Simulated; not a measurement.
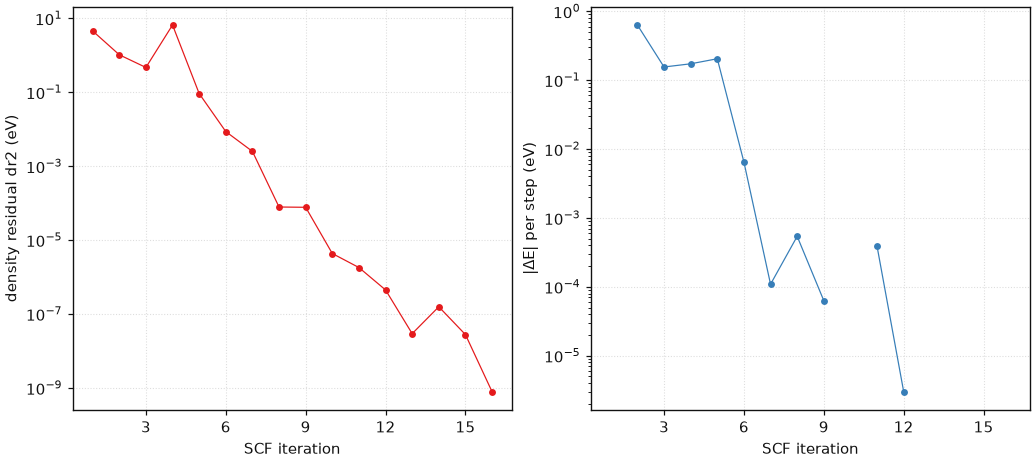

The plot shows the SCF iterations of a calculation: density residual dr2, step-to-step change of the Harris–Foulkes energy. Energy differences below 3 × 10⁻⁶ eV aren't drawn.

Ga$_{3}$Pt (slab, 8 atoms in the cell), run with an electronic-structure code.

```
crystal:
  lattice:
    - [4.2484265257, 0.0, 0.0]
    - [-2.1242132628, 3.6792452973, 0.0]
    - [0.0, 0.0, 23.6720643313]
  atoms:
    - { symbol: Ga, position: [0.6666666667, 0.3333333333, 0.3160737544] }
    - { symbol: Ga, position: [0.0, 0.0, 0.383354418] }
    - { symbol: Pt, position: [0.6666666667, 0.3333333333, 0.4295361002] }
    - { symbol: Ga, position: [0.3333333333, 0.6666666667, 0.4606886719] }
    - { symbol: Ga, position: [0.6666666667, 0.3333333333, 0.5393113283] }
    - { symbol: Pt, position: [0.3333333333, 0.6666666667, 0.5704638977] }
    - { symbol: Ga, position: [0.0, 0.0, 0.6166455857] }
    - { symbol: Ga, position: [0.3333333333, 0.6666666667, 0.6839262438] }
basis:
  ecutwfc: 420
kpoints:
  mp_grid: { grid: [9, 9, 1] }
hamiltonian:
  xc: pbe
  pseudopotentials: { kind: paw_fr }
scf:
  occupations: { method: gaussian, width: 0.1 }
  mixing: { preconditioner: local_kerker }
  convergence: { dr2_threshold: 1.0e-08 }
output:
  forces: true
  eigenvalues: true
efield:
  axis: 3
  dipole_correction: true
  ramp_width: 0.04
magnetization:
  noncollinear: true
  spin_orbit: true
```

Command:
```bash
dft run input.yaml --threads 2 --pin off --max-ram 5632MiB --backend cpu --events-out ev --progress --plain --runs-dir out
```

Q: How did this run end?

A: It converged, after 16 iterations. The residual falls unevenly and jumps up by a factor of two or more twice on the way down.

Q: Read the residual at the first and at the last step drawn.

A: It starts near 5 and ends near 8 × 10⁻¹⁰ eV.

Run time: the run behind this (8 atoms in its input) took 3.5 min (wall time) on 2 threads of Arm Neoverse V1, with a peak memory of 2.5 GiB. The host was shared, so the time is rough. The program was a development build.
